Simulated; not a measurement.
# SiN₂H (quartet): PBE, r2SCAN, B97M-V, PBE0, B3LYP, r2SCANh over vertical spin and charge gaps and displaced geometries, cc-pVDZ, part 2 of 3

Gaussian basis; cc-pVDZ, all electrons in the functionals.

## (16) B97M-V, charge 0, quartet

File in.yaml:

```yaml
crystal:
  periodic: [false, false, false]
  atoms:
    - {symbol: N, position_ang: [0.000000, -0.484969, 1.254083]}
    - {symbol: Si, position_ang: [0.000000, 0.524235, 0.018749]}
    - {symbol: N, position_ang: [0.000000, -0.526367, -1.454098]}
    - {symbol: H, position_ang: [0.000000, -0.553520, 2.257049]}
basis:
  gaussian: {orbitals: cc-pVDZ}
magnetization: {spin_polarized: true, initial_magnetization: 3}
hamiltonian: {xc: {name: B97M-V}}
```

Started as:

```
$ dft run in.yaml --threads 1 --pin off --events-out ev --progress --plain --max-ram 2393MiB
```

Standard output, shortened:

```text
Functional definition: B97M-V
  name "B97M-V"
  cite "Mardirossian & Head-Gordon, J. Chem. Phys. 142, 074111 (2015) doi:10.1063/1.4907719"
  cite "Becke, J. Chem. Phys. 107, 8554 (1997) doi:10.1063/1.475007"
  cite "Vydrov & Van Voorhis, J. Chem. Phys. 133, 244103 (2010) doi:10.1063/1.3521275"
  # Of w^i u^j: cxij and so on, Table III.
[...]
  gx(w, u) = cx00 + cx01*u + cx02*u^2 + (cx10 + cx11*u)*w
[...]
  gos(w, u) = cos00 + cos01*u + cos03*u^3 + cos10*w + cos32*w^3*u^2
[...]
      + integral(e_c_pw_mod_opposite_spin*gos(b97_w_opposite, b97_u_opposite)) + vv10(b, c)
692 factors; their error is unknown
[...]
mean field -10866.49515842 eV, -399.3363314971 hartree, gradient 2.3e-5 eV, S^2 3.782263; 0 other end points of the search recorded, 0 dependent functions left out
reference -10866.49519536 eV, -399.3363328546 hartree; 16, 13 occupied and 35, 38 virtual orbitals, 692 factors
Total energy: -10866.49519536 eV, -399.3363328546 hartree
```

Wall time 6.5 s (1 thread of Arm Neoverse V1, shared host).

From the report: ⟨S²⟩ of the determinant 3.782 (pure quartet: 3.75).

## (17) B97M-V, charge 1, triplet

Edit in.yaml of step 16 so:

```diff
@@ -9,3 +9,4 @@
   gaussian: {orbitals: cc-pVDZ}
-magnetization: {spin_polarized: true, initial_magnetization: 3}
+total_charge: 1
+magnetization: {spin_polarized: true, initial_magnetization: 2}
 hamiltonian: {xc: {name: B97M-V}}
```

Launched as before.

Standard output, shortened:

```text
Functional definition: B97M-V
  name "B97M-V"
  cite "Mardirossian & Head-Gordon, J. Chem. Phys. 142, 074111 (2015) doi:10.1063/1.4907719"
  cite "Becke, J. Chem. Phys. 107, 8554 (1997) doi:10.1063/1.475007"
  cite "Vydrov & Van Voorhis, J. Chem. Phys. 133, 244103 (2010) doi:10.1063/1.3521275"
  # Of w^i u^j: cxij and so on, Table III.
[...]
  gx(w, u) = cx00 + cx01*u + cx02*u^2 + (cx10 + cx11*u)*w
[...]
  gos(w, u) = cos00 + cos01*u + cos03*u^3 + cos10*w + cos32*w^3*u^2
[...]
      + integral(e_c_pw_mod_opposite_spin*gos(b97_w_opposite, b97_u_opposite)) + vv10(b, c)
692 factors; their error is unknown
[...]
mean field -10857.34346438 eV, -399.0000129441 hartree, gradient 1.5e-5 eV, S^2 2.170439; 3 other end points of the search recorded, 0 dependent functions left out
reference -10857.34350187 eV, -399.0000143219 hartree; 15, 13 occupied and 36, 38 virtual orbitals, 692 factors
Total energy: -10857.34350187 eV, -399.0000143219 hartree
```

Wall time 12 s (1 thread of Arm Neoverse V1, shared host).

From the report: ⟨S²⟩ of the determinant 2.170 (pure triplet: 2.00).

From charge 0, quartet: +211.0 kcal/mol.

## (18) PBE0, charge 0, quartet

Edit in.yaml of step 17 so:

```diff
@@ -9,4 +9,4 @@
   gaussian: {orbitals: cc-pVDZ}
-total_charge: 1
-magnetization: {spin_polarized: true, initial_magnetization: 2}
-hamiltonian: {xc: {name: B97M-V}}
+magnetization: {spin_polarized: true, initial_magnetization: 3}
+hamiltonian: {xc: {name: PBE0}}
+output: {orbitals: {seedname: orbitals}}
```

Launched as before.

Standard output, shortened:

```text
Functional definition: PBE0
  name "PBE0"
  cite "Adamo & Barone, J. Chem. Phys. 110, 6158 (1999) doi:10.1063/1.478522"
  cite "Perdew, Burke & Ernzerhof, Phys. Rev. Lett. 77, 3865 (1996) doi:10.1103/PhysRevLett.77.3865"
  parent pbe
[...]
501 factors; integrals over basis functions are off by at most 1.3e-3 eV
[...]
mean field -10862.19093573 eV, -399.1781542307 hartree, gradient 3.1e-5 eV, S^2 3.787700; 1 other end points of the search recorded, 0 dependent functions left out
reference -10862.19095496 eV, -399.1781549373 hartree; 16, 13 occupied and 35, 38 virtual orbitals, 501 factors
Total energy: -10862.19095496 eV, -399.1781549373 hartree
```

Wall time 2 s (1 thread of Arm Neoverse V1, shared host).

From the report: ⟨S²⟩ of the determinant 3.788 (pure quartet: 3.75).

The fields below are evaluated on a grid from the run's orbitals.

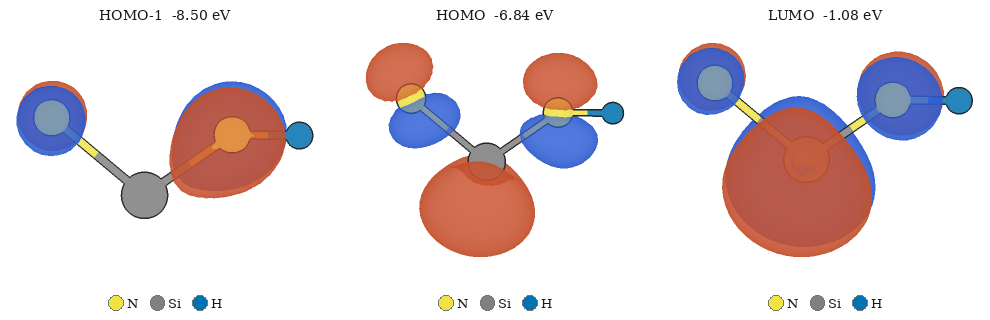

Frontier orbitals at PBE0/cc-pVDZ (alpha spin); each surface holds 70 % of the orbital's density, blue and red mark the sign.

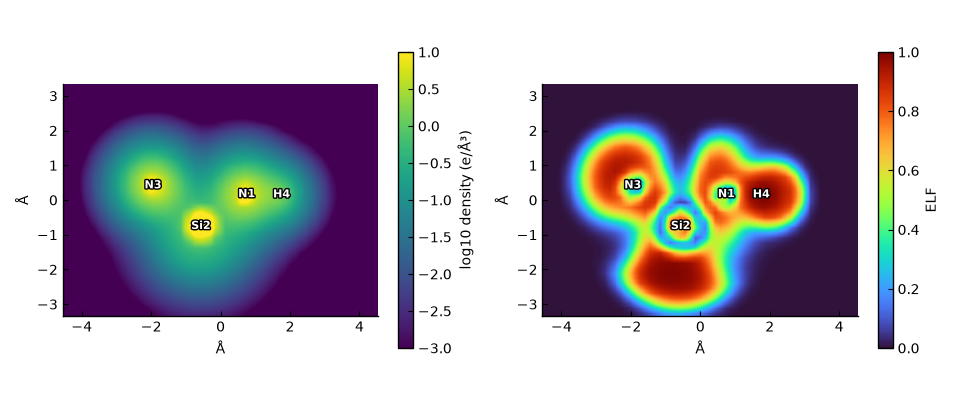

Density (left) and ELF (right) in a plane through or near 4 of the atoms.

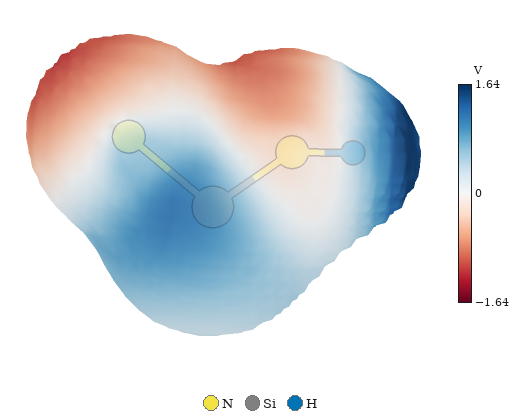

Electrostatic potential on the surface of density 0.002 e/bohr³; red is low, blue high. It runs from -1.08 V near N3 to 1.64 V near H4.

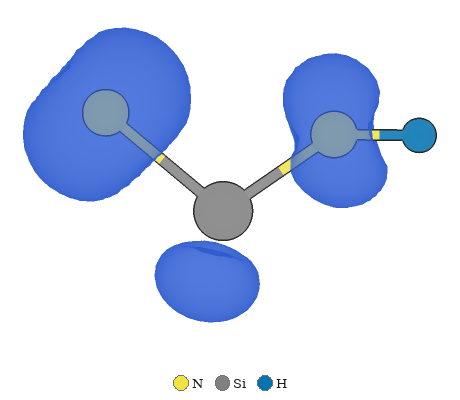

Spin density at ±0.09 e/Å³ (alpha excess blue, beta excess red).

## (19) PBE0, charge 0, doublet

Edit in.yaml of step 18 so:

```diff
@@ -9,4 +9,4 @@
   gaussian: {orbitals: cc-pVDZ}
-magnetization: {spin_polarized: true, initial_magnetization: 3}
+magnetization: {spin_polarized: true, initial_magnetization: 1}
 hamiltonian: {xc: {name: PBE0}}
-output: {orbitals: {seedname: orbitals}}
+output: {forces: true, orbitals: {seedname: orbitals}}
```

Launched as before.

Standard output:

```text
Functional definition: PBE0
  name "PBE0"
  cite "Adamo & Barone, J. Chem. Phys. 110, 6158 (1999) doi:10.1063/1.478522"
  cite "Perdew, Burke & Ernzerhof, Phys. Rev. Lett. 77, 3865 (1996) doi:10.1103/PhysRevLett.77.3865"
  parent pbe
  parameter a = 0.25
  parameter kappa = 0.804
  parameter beta = 0.06672455060314922
  exchange = (1 - a)*pbe_x(kappa = kappa, mu = beta*pi^2/3) + a*exact_x
  correlation = pbe_c(beta = beta)
501 factors; integrals over basis functions are off by at most 1.3e-3 eV
mean field evaluation 1: about -10849.5017 eV, gradient 4.7e1 eV
mean field evaluation 2: about -10791.8534 eV, gradient 1.0e2 eV
mean field evaluation 4: about -10857.0814 eV, gradient 2.8e1 eV
mean field evaluation 8: about -10861.2883 eV, gradient 8.5e-1 eV
mean field evaluation 16: about -10861.2984 eV, gradient 3.5e-2 eV
mean field evaluation 32: about -10861.9985 eV, gradient 2.3e-5 eV
mean field evaluation 64: about -10861.9985 eV, gradient 7.4e-6 eV
mean field evaluation 96: about -10849.5017 eV, gradient 4.7e1 eV
mean field evaluation 128: about -10861.5274 eV, gradient 6.5e-2 eV
mean field evaluation 160: about -10861.9819 eV, gradient 1.3e0 eV
mean field -10861.99852067 eV, -399.1710831074 hartree, gradient 1.5e-5 eV, S^2 1.708751; 12 other end points of the search recorded, 0 dependent functions left out
the calculation of the forces begins
reference -10861.99854010 eV, -399.1710838215 hartree; 15, 14 occupied and 36, 37 virtual orbitals, 501 factors
Total energy: -10861.99854010 eV, -399.1710838215 hartree
Atom 0 at     0.000000    -0.484969     1.254083 Å, force    -0.000000    -0.806390     0.722530 eV/Å
Atom 1 at     0.000000     0.524235     0.018749 Å, force     0.000000     0.170651    -0.868156 eV/Å
Atom 2 at     0.000000    -0.526367    -1.454098 Å, force     0.000000     0.355726    -0.265467 eV/Å
Atom 3 at     0.000000    -0.553520     2.257049 Å, force     0.000000     0.280012     0.411093 eV/Å
Dipole moment:    -0.000000     0.285535     0.339269 e Å
```

It took 15 s on 1 thread of Arm Neoverse V1, shared host.

From the report: ⟨S²⟩ of the determinant 1.709 (pure doublet: 0.75). The determinant of PBE0 (⟨S²⟩ 1.71) is far from a pure spin state, so its energy mixes those of several spin states; that is harmless only where they are near-degenerate.

From charge 0, quartet: +4.4 kcal/mol.

## (20) PBE0, charge 0, sextet

Edit in.yaml of step 19 so:

```diff
@@ -9,4 +9,4 @@
   gaussian: {orbitals: cc-pVDZ}
-magnetization: {spin_polarized: true, initial_magnetization: 1}
+magnetization: {spin_polarized: true, initial_magnetization: 5}
 hamiltonian: {xc: {name: PBE0}}
-output: {forces: true, orbitals: {seedname: orbitals}}
+output: {orbitals: {seedname: orbitals}}
```

The command is unchanged.

Standard output, shortened:

```text
Functional definition: PBE0
  name "PBE0"
  cite "Adamo & Barone, J. Chem. Phys. 110, 6158 (1999) doi:10.1063/1.478522"
  cite "Perdew, Burke & Ernzerhof, Phys. Rev. Lett. 77, 3865 (1996) doi:10.1103/PhysRevLett.77.3865"
  parent pbe
[...]
501 factors; integrals over basis functions are off by at most 1.3e-3 eV
[...]
mean field -10858.13343541 eV, -399.0290438440 hartree, gradient 1.4e-5 eV, S^2 8.762011; 3 other end points of the search recorded, 0 dependent functions left out
reference -10858.13345511 eV, -399.0290445681 hartree; 17, 12 occupied and 34, 39 virtual orbitals, 501 factors
Total energy: -10858.13345511 eV, -399.0290445681 hartree
```

It took 5.5 s on 1 thread of Arm Neoverse V1, shared host.

From the report: ⟨S²⟩ of the determinant 8.762 (pure sextet: 8.75).

From charge 0, quartet: +93.6 kcal/mol.

The fields below are evaluated on a grid from the run's orbitals.

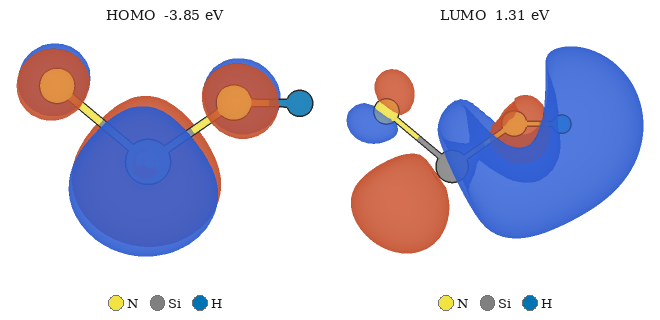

Frontier orbitals at PBE0/cc-pVDZ (alpha spin); each surface holds 70 % of the orbital's density, blue and red mark the sign.

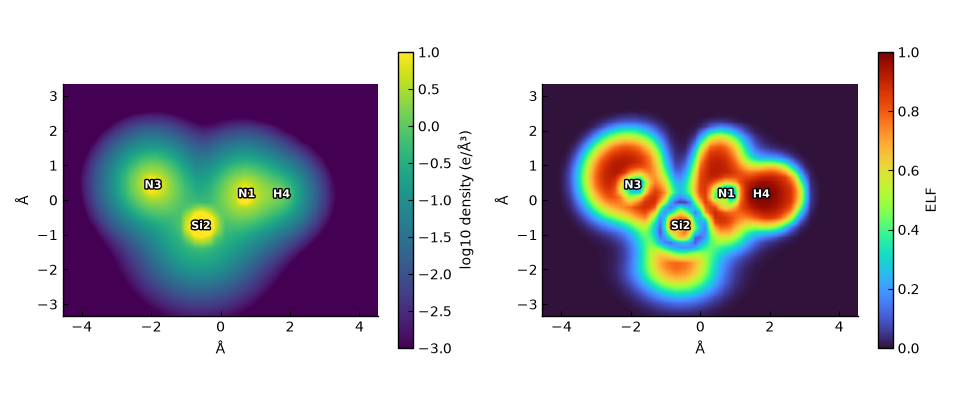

Density (left) and ELF (right) in a plane through or near 4 of the atoms.

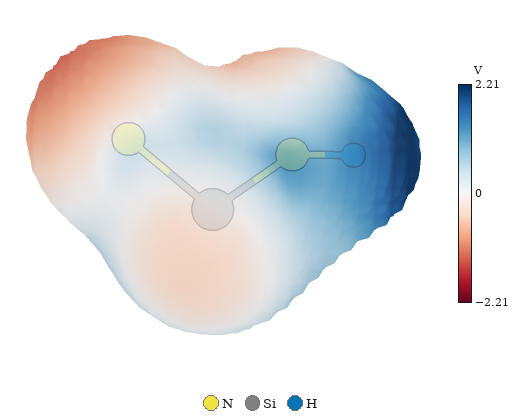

Electrostatic potential on the surface of density 0.002 e/bohr³; red is low, blue high. It runs from -1.17 V near N3 to 2.21 V near H4.

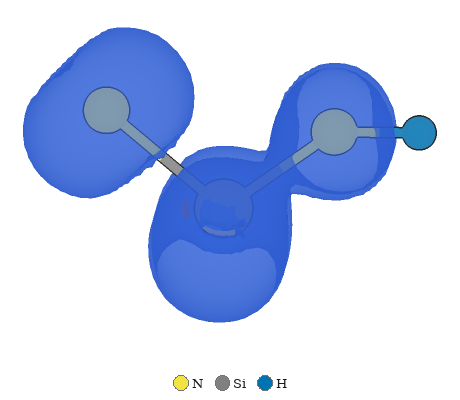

Spin density at ±0.09 e/Å³ (alpha excess blue, beta excess red).

## (21) PBE0, charge 1, triplet

Edit in.yaml of step 20 so:

```diff
@@ -9,3 +9,4 @@
   gaussian: {orbitals: cc-pVDZ}
-magnetization: {spin_polarized: true, initial_magnetization: 5}
+total_charge: 1
+magnetization: {spin_polarized: true, initial_magnetization: 2}
 hamiltonian: {xc: {name: PBE0}}
```

Launched as before.

Standard output, shortened:

```text
Functional definition: PBE0
  name "PBE0"
  cite "Adamo & Barone, J. Chem. Phys. 110, 6158 (1999) doi:10.1063/1.478522"
  cite "Perdew, Burke & Ernzerhof, Phys. Rev. Lett. 77, 3865 (1996) doi:10.1103/PhysRevLett.77.3865"
  parent pbe
[...]
501 factors; integrals over basis functions are off by at most 1.3e-3 eV
[...]
mean field -10852.94167918 eV, -398.8382503217 hartree, gradient 2.4e-5 eV, S^2 2.309991; 6 other end points of the search recorded, 0 dependent functions left out
reference -10852.94169820 eV, -398.8382510208 hartree; 15, 13 occupied and 36, 38 virtual orbitals, 501 factors
Total energy: -10852.94169820 eV, -398.8382510208 hartree
```

It took 7.5 s on 1 thread of Arm Neoverse V1, shared host.

From the report: ⟨S²⟩ of the determinant 2.310 (pure triplet: 2.00).

From charge 0, quartet: +213.3 kcal/mol.

## (22) PBE0, charge 1, quintet

Edit in.yaml of step 21 so:

```diff
@@ -10,3 +10,3 @@
 total_charge: 1
-magnetization: {spin_polarized: true, initial_magnetization: 2}
+magnetization: {spin_polarized: true, initial_magnetization: 4}
 hamiltonian: {xc: {name: PBE0}}
```

Same command.

Standard output, shortened:

```text
Functional definition: PBE0
  name "PBE0"
  cite "Adamo & Barone, J. Chem. Phys. 110, 6158 (1999) doi:10.1063/1.478522"
  cite "Perdew, Burke & Ernzerhof, Phys. Rev. Lett. 77, 3865 (1996) doi:10.1103/PhysRevLett.77.3865"
  parent pbe
[...]
501 factors; integrals over basis functions are off by at most 1.3e-3 eV
[...]
mean field -10851.86546475 eV, -398.7987001709 hartree, gradient 7.9e-6 eV, S^2 6.014809; 6 other end points of the search recorded, 0 dependent functions left out
reference -10851.86548360 eV, -398.7987008635 hartree; 16, 12 occupied and 35, 39 virtual orbitals, 501 factors
Total energy: -10851.86548360 eV, -398.7987008635 hartree
```

It took 9 s on 1 thread of Arm Neoverse V1, shared host.

From the report: ⟨S²⟩ of the determinant 6.015 (pure quintet: 6.00).

From charge 0, quartet: +238.1 kcal/mol.

## (23) PBE0, displaced geometry v1

File in.yaml:

```yaml
crystal:
  periodic: [false, false, false]
  atoms:
    - {symbol: N, position_ang: [-0.010168, -0.487271, 1.273179]}
    - {symbol: Si, position_ang: [-0.011001, 0.505790, 0.026691]}
    - {symbol: N, position_ang: [0.036963, -0.485502, -1.488769]}
    - {symbol: H, position_ang: [-0.065814, -0.575469, 2.252181]}
basis:
  gaussian: {orbitals: cc-pVDZ}
magnetization: {spin_polarized: true, initial_magnetization: 3}
hamiltonian: {xc: {name: PBE0}}
output: {forces: true, orbitals: {seedname: orbitals}}
```

Launched as before.

Standard output:

```text
Functional definition: PBE0
  name "PBE0"
  cite "Adamo & Barone, J. Chem. Phys. 110, 6158 (1999) doi:10.1063/1.478522"
  cite "Perdew, Burke & Ernzerhof, Phys. Rev. Lett. 77, 3865 (1996) doi:10.1103/PhysRevLett.77.3865"
  parent pbe
  parameter a = 0.25
  parameter kappa = 0.804
  parameter beta = 0.06672455060314922
  exchange = (1 - a)*pbe_x(kappa = kappa, mu = beta*pi^2/3) + a*exact_x
  correlation = pbe_c(beta = beta)
501 factors; integrals over basis functions are off by at most 1.2e-3 eV
mean field evaluation 1: about -10853.7487 eV, gradient 4.3e1 eV
mean field evaluation 2: about -10796.9135 eV, gradient 9.4e1 eV
mean field evaluation 4: about -10861.2813 eV, gradient 1.2e1 eV
mean field evaluation 8: about -10862.0707 eV, gradient 8.3e-1 eV
mean field evaluation 16: about -10862.1642 eV, gradient 2.3e-3 eV
mean field -10862.16420528 eV, -399.1771719046 hartree, gradient 5.1e-5 eV, S^2 3.785756; 2 other end points of the search recorded, 0 dependent functions left out
the calculation of the forces begins
reference -10862.16422442 eV, -399.1771726081 hartree; 16, 13 occupied and 35, 38 virtual orbitals, 501 factors
Total energy: -10862.16422442 eV, -399.1771726081 hartree
Atom 0 at    -0.010168    -0.487271     1.273179 Å, force     0.036257    -0.521204    -0.832052 eV/Å
Atom 1 at    -0.011001     0.505790     0.026691 Å, force    -0.018760     1.093302    -0.143014 eV/Å
Atom 2 at     0.036963    -0.485502    -1.488769 Å, force     0.027880    -0.442779    -0.427240 eV/Å
Atom 3 at    -0.065814    -0.575469     2.252181 Å, force    -0.045378    -0.129319     1.402306 eV/Å
Dipole moment:    -0.022592     0.218540     0.293361 e Å
```

It took 2.4 s on 1 thread of Arm Neoverse V1, shared host.

From the report: ⟨S²⟩ of the determinant 3.786 (pure quartet: 3.75).

From charge 0, quartet: +0.6 kcal/mol.

The fields below are evaluated on a grid from the run's orbitals.

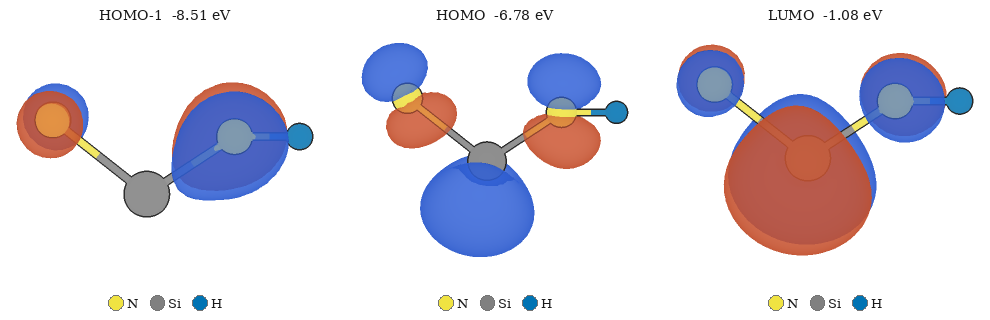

PBE0/cc-pVDZ orbitals (alpha spin) near the gap, drawn at the value that encloses 70 % of each; the two colours are the two signs.

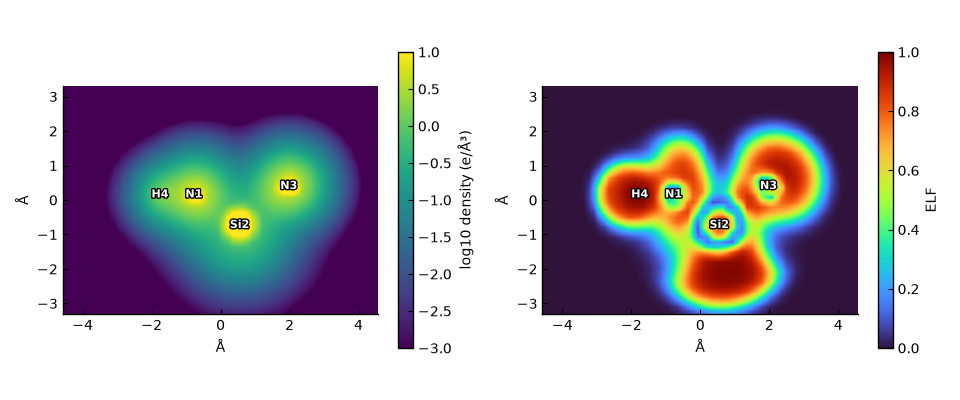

Density (left) and ELF (right) in a plane through or near 4 of the atoms.

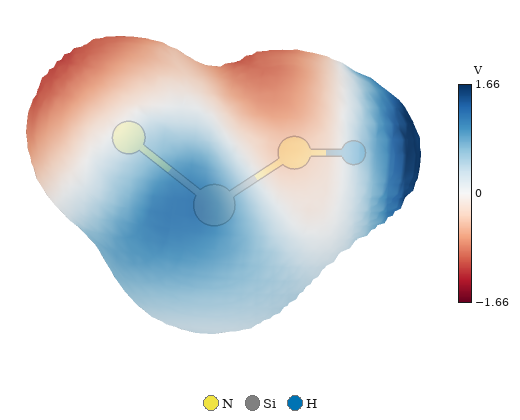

Electrostatic potential on the surface of density 0.002 e/bohr³; red is low, blue high. It runs from -1.06 V near N3 to 1.66 V near H4.

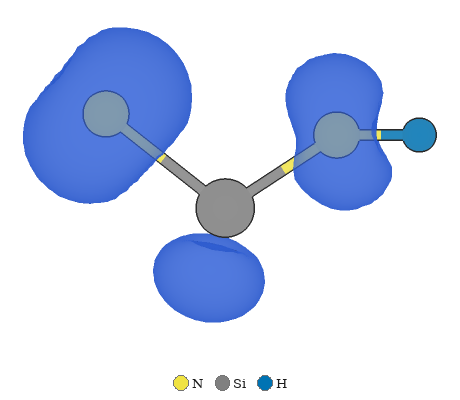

Spin density at ±0.08 e/Å³ (alpha excess blue, beta excess red).

## (24) PBE0, displaced geometry v2

File in.yaml:

```yaml
crystal:
  periodic: [false, false, false]
  atoms:
    - {symbol: N, position_ang: [0.102823, -0.481789, 1.247162]}
    - {symbol: Si, position_ang: [-0.062051, 0.535789, 0.023422]}
    - {symbol: N, position_ang: [0.014569, -0.547237, -1.457605]}
    - {symbol: H, position_ang: [0.097678, -0.629659, 2.271756]}
basis:
  gaussian: {orbitals: cc-pVDZ}
magnetization: {spin_polarized: true, initial_magnetization: 3}
hamiltonian: {xc: {name: PBE0}}
output: {forces: true, orbitals: {seedname: orbitals}}
```

Same command.

Standard output:

```text
Functional definition: PBE0
  name "PBE0"
  cite "Adamo & Barone, J. Chem. Phys. 110, 6158 (1999) doi:10.1063/1.478522"
  cite "Perdew, Burke & Ernzerhof, Phys. Rev. Lett. 77, 3865 (1996) doi:10.1103/PhysRevLett.77.3865"
  parent pbe
  parameter a = 0.25
  parameter kappa = 0.804
  parameter beta = 0.06672455060314922
  exchange = (1 - a)*pbe_x(kappa = kappa, mu = beta*pi^2/3) + a*exact_x
  correlation = pbe_c(beta = beta)
501 factors; integrals over basis functions are off by at most 1.5e-3 eV
mean field evaluation 1: about -10854.1491 eV, gradient 4.1e1 eV
mean field evaluation 2: about -10800.0620 eV, gradient 9.2e1 eV
mean field evaluation 4: about -10861.3237 eV, gradient 1.1e1 eV
mean field evaluation 8: about -10862.1060 eV, gradient 8.8e-1 eV
mean field evaluation 16: about -10862.1957 eV, gradient 2.3e-3 eV
mean field -10862.19572482 eV, -399.1783302264 hartree, gradient 1.2e-5 eV, S^2 3.788512; 2 other end points of the search recorded, 0 dependent functions left out
the calculation of the forces begins
reference -10862.19574423 eV, -399.1783309396 hartree; 16, 13 occupied and 35, 38 virtual orbitals, 501 factors
Total energy: -10862.19574423 eV, -399.1783309396 hartree
Atom 0 at     0.102823    -0.481789     1.247162 Å, force     0.018961    -0.690008     1.540242 eV/Å
Atom 1 at    -0.062051     0.535789     0.023422 Å, force    -0.086186     0.658635    -0.335579 eV/Å
Atom 2 at     0.014569    -0.547237    -1.457605 Å, force     0.025521    -0.159012    -0.212300 eV/Å
Atom 3 at     0.097678    -0.629659     2.271756 Å, force     0.041704     0.190385    -0.992363 eV/Å
Dipole moment:    -0.033217     0.213871     0.313794 e Å
```

It took 3.2 s on 1 thread of Arm Neoverse V1, shared host.

From the report: ⟨S²⟩ of the determinant 3.789 (pure quartet: 3.75).

From charge 0, quartet: -0.1 kcal/mol.

(Continued in part 3 of 3.)
